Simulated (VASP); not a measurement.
# RhPb: cell size against the level of theory, part 2 of 3

How close do the usual functionals, with and without dispersion, come to the cell of RhPb? The start is a cell from a database of measured crystal structures.

VASP 6.6.1, plane waves and PAW; the level of theory is named at each step.

Still holding for the runs below: This run has no spin polarisation. Its electron count is odd, so without a moment it is a metal by construction. The k-mesh is coarse for a metal.

So far. Step 2 (Relaxation with PBEsol): It ends with forces that vanish by symmetry and a pressure of 0.01 GPa. The volume lies -0.2 % from that of the database's start, which holds the thermal and zero-point expansion of its experiment. The conventional cell has a = 5.657 and c = 4.452 Å.

### 3. Relaxation with LDA

This step: LDA; plane waves and PAW (Rh_pv, Pb_d) (VASP 6.6.1).

LDA, the lowest rung, knows the local density alone.

The input, INCAR:

```
SYSTEM = RhPb
PREC = Accurate
ENCUT = 520
EDIFF = 1E-06
NELM = 100
ISMEAR = -1
SIGMA = 0.05
LREAL = .FALSE.
ALGO = Normal
GGA = CA
NBANDS = 53
LASPH = .TRUE.
LORBIT = 11
LWAVE = .FALSE.
LCHARG = .FALSE.
KPAR = 2
IBRION = 2
NSW = 60
ISIF = 3
EDIFFG = -0.01
```

The input, POSCAR:

```
RhPb
1.0
    5.6780000000      0.0000000000      0.0000000000
   -2.8390000000      4.9172922427      0.0000000000
    0.0000000000      0.0000000000      4.4280000000
Rh Pb
3 3
Direct
    0.5000000000      0.0000000000      0.0000000000
    0.5000000000      0.5000000000      0.0000000000
    0.0000000000      0.5000000000      0.0000000000
    0.3333333333      0.6666666667      0.5000000000
    0.6666666667      0.3333333333      0.5000000000
    0.0000000000      0.0000000000      0.0000000000
```

The input, KPOINTS:

```
Automatic mesh
0
Gamma
5 5 5
0 0 0
```

Potentials, in the order of the species: Rh_pv and Pb_d (PBE family, release 64).

Command:

```bash
$ mpirun -np 2 vasp_std
```

Output:

```text
[banner, memory and clock lines left out]
running    2 mpi-ranks, on    1 nodes
 distrk:  each k-point on    1 cores,    2 groups
 distr:  one band on    1 cores,    1 groups

 POSCAR found type information on POSCAR RhPb
 POSCAR found :  2 types and       6 ions
 [... a notice as in an earlier step ...]

 LDA part: xc-table for (Slater(with rela. corr.)+CA(PZ))
 , standard interpolation
 POSCAR, INCAR and KPOINTS ok, starting setup
 FFT: planning ... GRIDC
 FFT: planning ... GRID_SOFT
 FFT: planning ... GRID
 WAVECAR not read
 entering main loop
       N       E                     dE             d eps       ncg     rms          rms(c)
DAV:   1     0.125664754018E+04    0.12566E+04   -0.45832E+04  1630   0.208E+03
DAV:   2     0.963151302802E+02   -0.11603E+04   -0.11305E+04  1606   0.628E+02
DAV:   3    -0.339138892857E+02   -0.13023E+03   -0.12336E+03  1717   0.230E+02
DAV:   4    -0.408918908880E+02   -0.69780E+01   -0.68437E+01  2028   0.537E+01
DAV:   5    -0.411316033790E+02   -0.23971E+00   -0.23951E+00  2163   0.979E+00    0.134E+01
DAV:   6    -0.398418792194E+02    0.12897E+01   -0.20164E+00  1934   0.115E+01    0.574E+00
DAV:   7    -0.395371982843E+02    0.30468E+00   -0.89302E-01  1993   0.676E+00    0.194E+00
DAV:   8    -0.395115709285E+02    0.25627E-01   -0.20188E-01  1844   0.333E+00    0.515E-01
DAV:   9    -0.395065881320E+02    0.49828E-02   -0.25427E-02  1880   0.160E+00    0.109E-01
DAV:  10    -0.395066186898E+02   -0.30558E-04   -0.26537E-03  2064   0.558E-01    0.541E-02
DAV:  11    -0.395066063391E+02    0.12351E-04   -0.28940E-04  2070   0.115E-01    0.113E-02
DAV:  12    -0.395066059540E+02    0.38509E-06   -0.23322E-05  1827   0.488E-02    0.697E-03
DAV:  13    -0.395066063767E+02   -0.42271E-06   -0.26261E-06  1416   0.117E-02
   1 F= -.39506606E+02 E0= -.39497081E+02  d E =-.395066E+02
 curvature:   0.00 expect dE= 0.000E+00 dE for cont linesearch  0.000E+00
 trial: gam= 0.00000 g(F)=  0.220E-47 g(S)=  0.145E+00 ort = 0.000E+00 (trialstep = 0.100E+01)
 search vector abs. value=  0.145E+00
 bond charge predicted
       N       E                     dE             d eps       ncg     rms          rms(c)
DAV:   1    -0.456356750621E+02   -0.61291E+01   -0.11741E+02  1909   0.981E+01    0.203E+01
DAV:   2    -0.410819657030E+02    0.45537E+01   -0.33612E+01  1678   0.412E+01    0.759E+00
DAV:   3    -0.395774623738E+02    0.15045E+01   -0.50315E+00  1951   0.187E+01    0.246E+00
DAV:   4    -0.394755993312E+02    0.10186E+00   -0.61474E-01  2028   0.604E+00    0.120E+00
DAV:   5    -0.394718023724E+02    0.37970E-02   -0.48389E-02  1798   0.159E+00    0.736E-01
DAV:   6    -0.394697438419E+02    0.20585E-02   -0.14813E-02  2084   0.779E-01    0.839E-02
DAV:   7    -0.394697889745E+02   -0.45133E-04   -0.16773E-03  2105   0.279E-01    0.434E-02
DAV:   8    -0.394697554091E+02    0.33565E-04   -0.14331E-04  1921   0.124E-01    0.173E-02
DAV:   9    -0.394697522823E+02    0.31268E-05   -0.18781E-05  2060   0.356E-02    0.541E-03
DAV:  10    -0.394697523734E+02   -0.91082E-07   -0.30628E-06  1300   0.169E-02
   2 F= -.39469752E+02 E0= -.39460694E+02  d E =0.368540E-01
[...]
3 F= -.39536947E+02 E0= -.39527719E+02  d E =-.303409E-01
[...]
4 F= -.39536946E+02 E0= -.39527729E+02  d E =-.303394E-01
 curvature:  -0.18 expect dE=-0.410E-03 dE for cont linesearch -0.481E-05
 ZBRENT: accuracy reached
 trial: gam= 0.02872 g(F)=  0.101E-46 g(S)=  0.222E-02 ort =-0.194E-02 (trialstep = 0.883E+00)
 search vector abs. value=  0.223E-02
 bond charge predicted
       N       E                     dE             d eps       ncg     rms          rms(c)
DAV:   1    -0.395517171060E+02   -0.14771E-01   -0.49671E-01  1914   0.419E+00    0.590E-01
DAV:   2    -0.395419308880E+02    0.97862E-02   -0.22780E-02  1955   0.161E+00    0.338E-01
DAV:   3    -0.395387538070E+02    0.31771E-02   -0.65315E-03  2186   0.699E-01    0.166E-01
DAV:   4    -0.395379603312E+02    0.79348E-03   -0.29231E-03  1989   0.355E-01    0.270E-02
DAV:   5    -0.395379739794E+02   -0.13648E-04   -0.31464E-04  2070   0.191E-01    0.154E-02
DAV:   6    -0.395379746679E+02   -0.68843E-06   -0.24243E-05  1934   0.365E-02    0.571E-03
DAV:   7    -0.395379747762E+02   -0.10830E-06   -0.19048E-06  1035   0.106E-02
   5 F= -.39537975E+02 E0= -.39529030E+02  d E =-.102896E-02
 trial-energy change:   -0.001029  1 .order   -0.000992   -0.001914   -0.000069
 step:   0.9128(harm=  0.9165)  dis= 0.00000  next Energy=   -39.537976 (dE=-0.103E-02)
 reached required accuracy - stopping structural energy minimisation
```

Wall time 3.4 min (2 MPI ranks of AMD EPYC 7R43, shared host); peak memory 0.43 GiB.

OUTCAR, selected parts (step 3):

```text
The static configuration has the point symmetry D_6h.

 Found     15 irreducible k-points:

   NELECT =      87.0000    total number of electrons

 E-fermi :   9.2061

 k-point     1 :       0.0000    0.0000    0.0000
  band No.  band energies     occupation
    ...
     39       8.3462      2.00000
     40       8.4275      2.00000
     41       8.4275      2.00000
     42       8.4687      2.00000
     43       8.4687      2.00000
     44       9.3486      0.10928
     45      10.0309      0.00000
     46      11.4624      0.00000
     47      11.4624      0.00000
     48      12.3266      0.00000
    ...

 k-point     2 :       0.2000   -0.0000    0.0000
  band No.  band energies     occupation
    ...
     39       8.1898      2.00000
     40       8.4022      2.00000
     41       8.4496      2.00000
     42       8.6631      1.99996
     43       9.2592      0.51361
     44      10.0611      0.00000
     45      10.0887      0.00000
     46      11.6642      0.00000
     47      11.7007      0.00000
     48      12.4452      0.00000
    ...

  Total        0.0359295      0.0359295      0.0525594      0.0000000     -0.0000000      0.0000000
  in kB        0.4768774      0.4768774      0.6975983      0.0000000     -0.0000000      0.0000000
  external PRESSURE =       0.5504510 kB  Pullay stress =       0.0000000 kB

  energy-cutoff  :      520.00
  volume of cell :      120.71
      direct lattice vectors                 reciprocal lattice vectors
     5.618112556 -0.000000000 -0.000000000     0.177995722  0.102765878 -0.000000000
    -2.809056278  4.865428195  0.000000000     0.000000000  0.205531756 -0.000000000
     0.000000000  0.000000000  4.416151381    -0.000000000 -0.000000000  0.226441513

 POSITION                                       TOTAL-FORCE (eV/Angst)
 -----------------------------------------------------------------------------------
      2.80906     -0.00000     -0.00000         0.000000     -0.000000     -0.000000
      1.40453      2.43271      0.00000        -0.000000     -0.000000     -0.000000
     -1.40453      2.43271      0.00000         0.000000     -0.000000     -0.000000
     -0.00000      3.24362      2.20808        -0.000000      0.000000      0.000000
      2.80906      1.62181      2.20808         0.000000      0.000000     -0.000000
      0.00000      0.00000      0.00000        -0.000000     -0.000000     -0.000000
 -----------------------------------------------------------------------------------
    total drift:                                0.000000     -0.000000     -0.000000

  FREE ENERGIE OF THE ION-ELECTRON SYSTEM (eV)
  ---------------------------------------------------
  free  energy   TOTEN  =       -39.5379747762 eV

  energy  without entropy=      -39.5200857667  energy(sigma->0) =      -39.52903027

 total charge
# of ion       s       p       d       tot
------------------------------------------
    1        0.313   6.232   7.351  13.897
    2        0.313   6.232   7.351  13.897
    3        0.313   6.232   7.351  13.897
    4        1.238   1.019   9.871  12.128
    5        1.238   1.019   9.871  12.128
    6        1.265   0.882   9.857  12.004
--------------------------------------------------
tot          4.681  21.616  51.655  77.952

[... 8 parts as in an earlier step ...]

[... 5 further parts left out ...]
```

CONTCAR:

```
RhPb
   1.00000000000000
     5.6181125561487457   -0.0000000000000000   -0.0000000000000000
    -2.8090562780743729    4.8654281949567215    0.0000000000000000
     0.0000000000000000    0.0000000000000000    4.4161513805402217
  Rh              Pb
     3     3
Direct
     0.5000000000000000    0.0000000000000000    0.0000000000000000
     0.5000000000000000    0.5000000000000000    0.0000000000000000
     0.0000000000000000    0.5000000000000000    0.0000000000000000
     0.3333333332999970    0.6666666667000030    0.5000000000000000
     0.6666666667000030    0.3333333332999970    0.5000000000000000
     0.0000000000000000    0.0000000000000000    0.0000000000000000
```

The PAW data sets were made with PBE, though LDA sets exist; this is a small mismatch.

The steps of the relaxation:

```
step  energy less that of the first step (eV)  largest force (eV/Å)  pressure (GPa)  volume (Å³)
   1                                   0.0000                0.0000           -3.12       123.63
   2                                   0.0369                0.0000            5.45       116.59
   3                                  -0.0303                0.0000            0.04       120.72
   4                                  -0.0303                0.0000            0.12       120.66
   5                                  -0.0314                0.0000            0.06       120.71
```

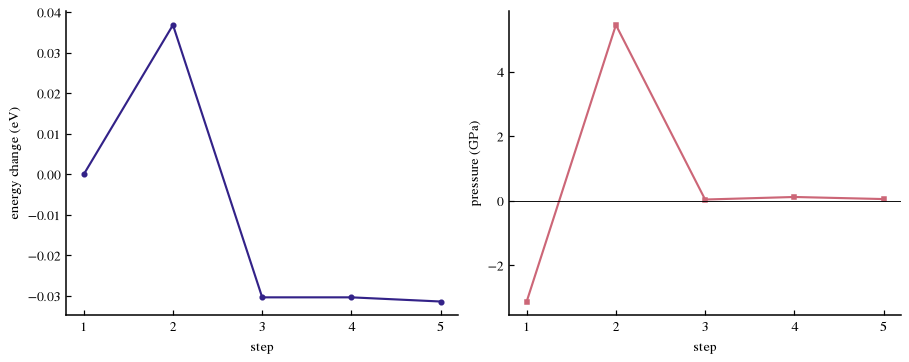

Energy and pressure along the relaxation.

```
conventional cell, symmetrised  before  after  change
                         a (Å)   5.678  5.618  -1.1 %
                         b (Å)   5.678  5.618  -1.1 %
                         c (Å)   4.428  4.416  -0.3 %
              volume (Å³/atom)   20.61  20.12  -2.4 %
```

The relaxed structure:

```cif
data_structure
_symmetry_space_group_name_H-M 'P 1'
_symmetry_Int_Tables_number 1
_cell_length_a 5.6181
_cell_length_b 5.6181
_cell_length_c 4.4162
_cell_angle_alpha 90.000
_cell_angle_beta 90.000
_cell_angle_gamma 120.000
_cell_volume 120.71
loop_
_atom_site_label
_atom_site_type_symbol
_atom_site_fract_x
_atom_site_fract_y
_atom_site_fract_z
_atom_site_occupancy
Rh1 Rh 0.50000 0.00000 0.00000 1
Rh2 Rh 0.50000 0.50000 0.00000 1
Rh3 Rh 0.00000 0.50000 0.00000 1
Pb4 Pb 0.33333 0.66667 0.50000 1
Pb5 Pb 0.66667 0.33333 0.50000 1
Pb6 Pb 0.00000 0.00000 0.00000 1
```

Numbers from this step:

```yaml
free_energy_toten: -39.54 eV
energy_at_zero_smearing: -39.53 eV
fermi_energy: 9.206 eV
pressure: 0.05505 GPa
scf_cycles_over_all_ionic_steps: 44
```

It ends at 20.12 Å³/atom, -2.4 % from the start, with 0.06 GPa left. The conventional cell has a = 5.618 and c = 4.416 Å.

### 4. Relaxation with PBE

This step: PBE; plane waves and PAW (Rh_pv, Pb_d) (VASP 6.6.1).

PBE, the usual starting point, adds the gradient of the density.

INCAR, as its differences from that of step 3:

```diff
@@ -9,3 +9,3 @@
 ALGO = Normal
-GGA = CA
+GGA = PE
 NBANDS = 53
```

POSCAR is that of step 3.

KPOINTS is that of step 3.

Command:

```bash
$ mpirun -np 2 vasp_std
```

Output:

```text
[banner, memory and clock lines left out]
running    2 mpi-ranks, on    1 nodes
[...]
LDA part: xc-table for (Slater+PW92), standard interpolation
 POSCAR, INCAR and KPOINTS ok, starting setup
[...]
entering main loop
       N       E                     dE             d eps       ncg     rms          rms(c)
DAV:   1     0.126344009371E+04    0.12634E+04   -0.46032E+04  1630   0.209E+03
DAV:   2     0.104197355951E+03   -0.11592E+04   -0.11298E+04  1598   0.631E+02
DAV:   3    -0.266648668798E+02   -0.13086E+03   -0.12410E+03  1730   0.231E+02
DAV:   4    -0.336797323607E+02   -0.70149E+01   -0.68949E+01  2012   0.538E+01
[...]
DAV:  11    -0.327608626129E+02   -0.61206E-04   -0.32569E-04  2140   0.165E-01    0.236E-02
DAV:  12    -0.327608876126E+02   -0.25000E-04   -0.60050E-05  1955   0.779E-02    0.824E-03
DAV:  13    -0.327608885673E+02   -0.95463E-06   -0.89398E-06  1611   0.193E-02
   1 F= -.32760889E+02 E0= -.32751961E+02  d E =-.327609E+02
[... from here on, the cycles between the ionic steps are left out ...]
   2 F= -.32723526E+02 E0= -.32713137E+02  d E =0.373625E-01
   3 F= -.32862190E+02 E0= -.32852957E+02  d E =-.101302E+00
   4 F= -.32862200E+02 E0= -.32852978E+02  d E =-.101311E+00
   5 F= -.32863192E+02 E0= -.32854015E+02  d E =-.992035E-03
   6 F= -.32863226E+02 E0= -.32854053E+02  d E =-.102671E-02
   7 F= -.32863177E+02 E0= -.32854008E+02  d E =-.977589E-03
   8 F= -.32863228E+02 E0= -.32854057E+02  d E =-.102835E-02
[...]
reached required accuracy - stopping structural energy minimisation
```

Elapsed: 5.2 min, on 2 MPI ranks; peak memory 0.51 GiB.

Parts of OUTCAR (step 4):

```text
  Total        0.0466054      0.0466054      0.0296776      0.0000000      0.0000000      0.0000000
  in kB        0.5769425      0.5769425      0.3673885      0.0000000      0.0000000      0.0000000
  external PRESSURE =       0.5070912 kB  Pullay stress =       0.0000000 kB

 POSITION                                       TOTAL-FORCE (eV/Angst)
 -----------------------------------------------------------------------------------
      2.87386      0.00000      0.00000        -0.000000      0.000000      0.000000
      1.43693      2.48884     -0.00000        -0.000000      0.000000      0.000000
     -1.43693      2.48884     -0.00000        -0.000000     -0.000000      0.000000
     -0.00000      3.31845      2.26183        -0.000000     -0.000000     -0.000000
      2.87386      1.65923      2.26183         0.000000      0.000000      0.000000
     -0.00000      0.00000     -0.00000        -0.000000     -0.000000      0.000000
 -----------------------------------------------------------------------------------
    total drift:                                0.000000     -0.000000     -0.000000

  FREE ENERGIE OF THE ION-ELECTRON SYSTEM (eV)
  ---------------------------------------------------
  free  energy   TOTEN  =       -32.8632280310 eV

  energy  without entropy=      -32.8448858928  energy(sigma->0) =      -32.85405696

[... 2 parts as in an earlier step ...]

[... 2 further parts left out ...]
[key lines of the parts left out:]
E-fermi :   8.5887
```

The steps of the relaxation:

```
step  energy less that of the first step (eV)  largest force (eV/Å)  pressure (GPa)  volume (Å³)
   1                                   0.0000                0.0000            5.71       123.63
   2                                   0.0374                0.0000           -5.43       137.23
   3                                  -0.1013                0.0000           -0.10       129.60
   4                                  -0.1013                0.0000            0.00       129.48
   5                                  -0.1023                0.0000            0.04       129.44
   6                                  -0.1023                0.0000            0.05       129.43
   7                                  -0.1023                0.0000            0.06       129.41
   8                                  -0.1023                0.0000            0.05       129.42
```

```
conventional cell, symmetrised  before  after  change
                         a (Å)   5.678  5.748  +1.2 %
                         b (Å)   5.678  5.748  +1.2 %
                         c (Å)   4.428  4.524  +2.2 %
              volume (Å³/atom)   20.61  21.57  +4.7 %
```

The relaxed structure:

```xyz
6
Lattice="5.7477 0.0000 0.0000 -2.8739 4.9777 0.0000 0.0000 0.0000 4.5237" Properties=species:S:1:pos:R:3 pbc="T T T"
Rh    2.8739    0.0000    0.0000
Rh    1.4369    2.4888    0.0000
Rh   -1.4369    2.4888    0.0000
Pb    0.0000    3.3185    2.2618
Pb    2.8739    1.6592    2.2618
Pb    0.0000    0.0000    0.0000
```

It ends at 21.57 Å³/atom, +4.7 % from the start, with 0.05 GPa left. The conventional cell has a = 5.748 and c = 4.524 Å.

(Continued in part 3 of 3.)

[Lines on the potential files, build, host, timing and source positions are cut from VASP's logs without a mark.]

[Logs are printed without paths, hosts, clocks, repeated set-up lines and the standing remarks that a program may print on its own settings, such as how far it seeks lower states.]

[Hosts, paths, dates, database ids (printed as entryN), source tags and the programs' standing remarks are cut or masked in the printed files.]

[A measured line is paired with the nearest computed mode of its activity, which favours agreement.]

[In band tables of VASP the shares of atoms and orbitals are scaled to a sum of 1 inside the atoms' spheres.]
